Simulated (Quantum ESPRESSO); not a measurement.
# Infrared spectrum of HfO₂ from first principles

HfO₂ in the cubic space group Fm3̄m, a = 5.022 Å. Zone-centre modes computed with PBEsol in Quantum ESPRESSO, at the computed lattice constants. Each line is drawn with a width of 8 cm⁻¹, chosen for the plot; the lines are those of transverse modes, and the longitudinal ones of polar modes lie higher.

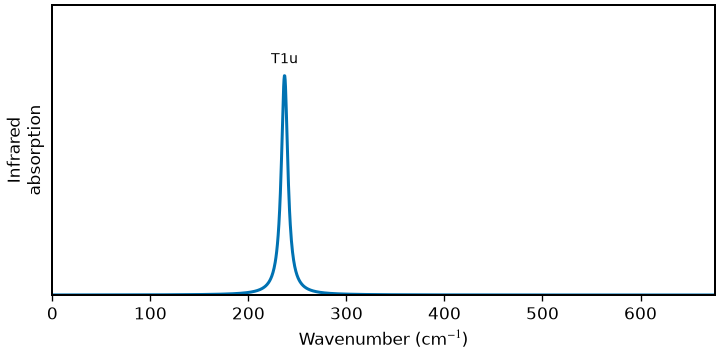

The primitive cell has three atoms, so there are 6 optical modes at the zone centre; they fall on two frequencies. Only the T1u mode at 236.9 cm⁻¹ shows in the infrared spectrum.

| frequency (cm⁻¹) | modes | symmetry | infrared (strongest = 100) |
| --- | --- | --- | --- |
| 236.9 | 3 | T1u | 100 |
| 585.7 | 3 | T2g | 0 |

Pure HfO₂ takes this form only at high temperature.

Wall times in the study that this comes from, which may hold more runs than are used here (PBEsol, HfO2, 3 atoms, k-mesh 8×8×8, cutoff 92 Ry), on shared hosts:

| program | run | hardware | wall time |
| --- | --- | --- | --- |
| Quantum ESPRESSO's pw.x | SCF | 4 MPI ranks of Arm Neoverse V1 | 21 s |
| Quantum ESPRESSO's ph.x | phonons by linear response | 4 MPI ranks of Arm Neoverse V1 | 5 min |
| Quantum ESPRESSO's dynmat.x | zone-centre modes, IR and Raman | 1 thread of Arm Neoverse V1 | 0.45 s |

Each time is that of one step. Some steps read the files of earlier runs, which need not all be listed here.

[This study's Quantum ESPRESSO runs used version 7.5.]
